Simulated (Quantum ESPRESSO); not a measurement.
# ZnS: electron bands

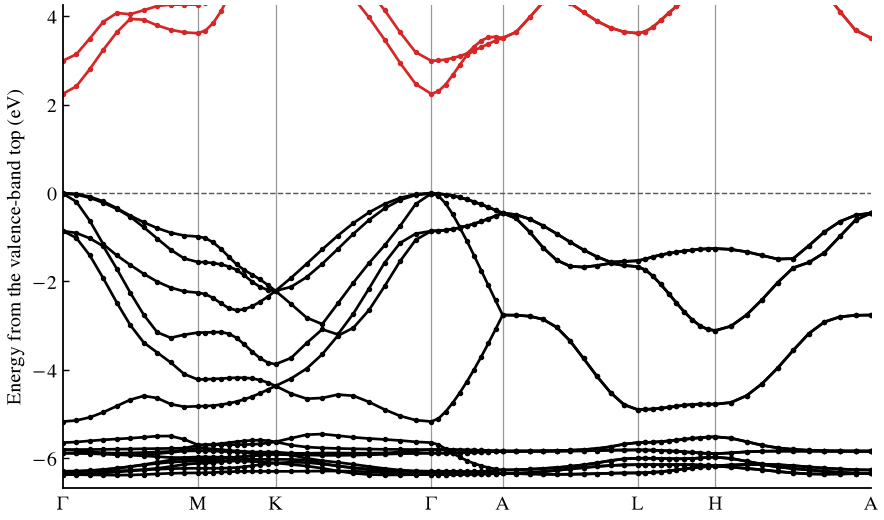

Wurtzite-2H (ZnS) in the hexagonal space group P6₃mc, with a = 3.811 Å and c = 6.234 Å. These bands were computed with PBE in Quantum ESPRESSO (a plane-wave cutoff of 544 eV and 12 × 12 × 4 k-points). Dots are the computed points. Zero is the top of the valence band.

Both band edges lie at Γ on this path. The smallest gap on the path, 2.24 eV, is a vertical one to within 0.01 eV. The uppermost set of filled bands, six in number, spans 5.2 eV on these lines. A gap of 0.3 eV parts them from the next set. Gaps from PBE tend to fall short of measured ones, often by a third or more.

Wall times in the study that this comes from, which may hold more runs than are used here (Quantum ESPRESSO's pw.x, PBE, ZnS, 4 atoms, cutoff 544.2 eV), all on 4 MPI ranks of Intel Xeon Platinum 8488C (Sapphire Rapids), shared host:

| run | k-mesh | wall time |
| --- | --- | --- |
| SCF | 12×12×4 | 22 s |
| bands at fixed density | – | 28 s |

Each time is that of one step. Some steps read the files of earlier runs, which need not all be listed here.

[This study's Quantum ESPRESSO runs used version 7.5.]
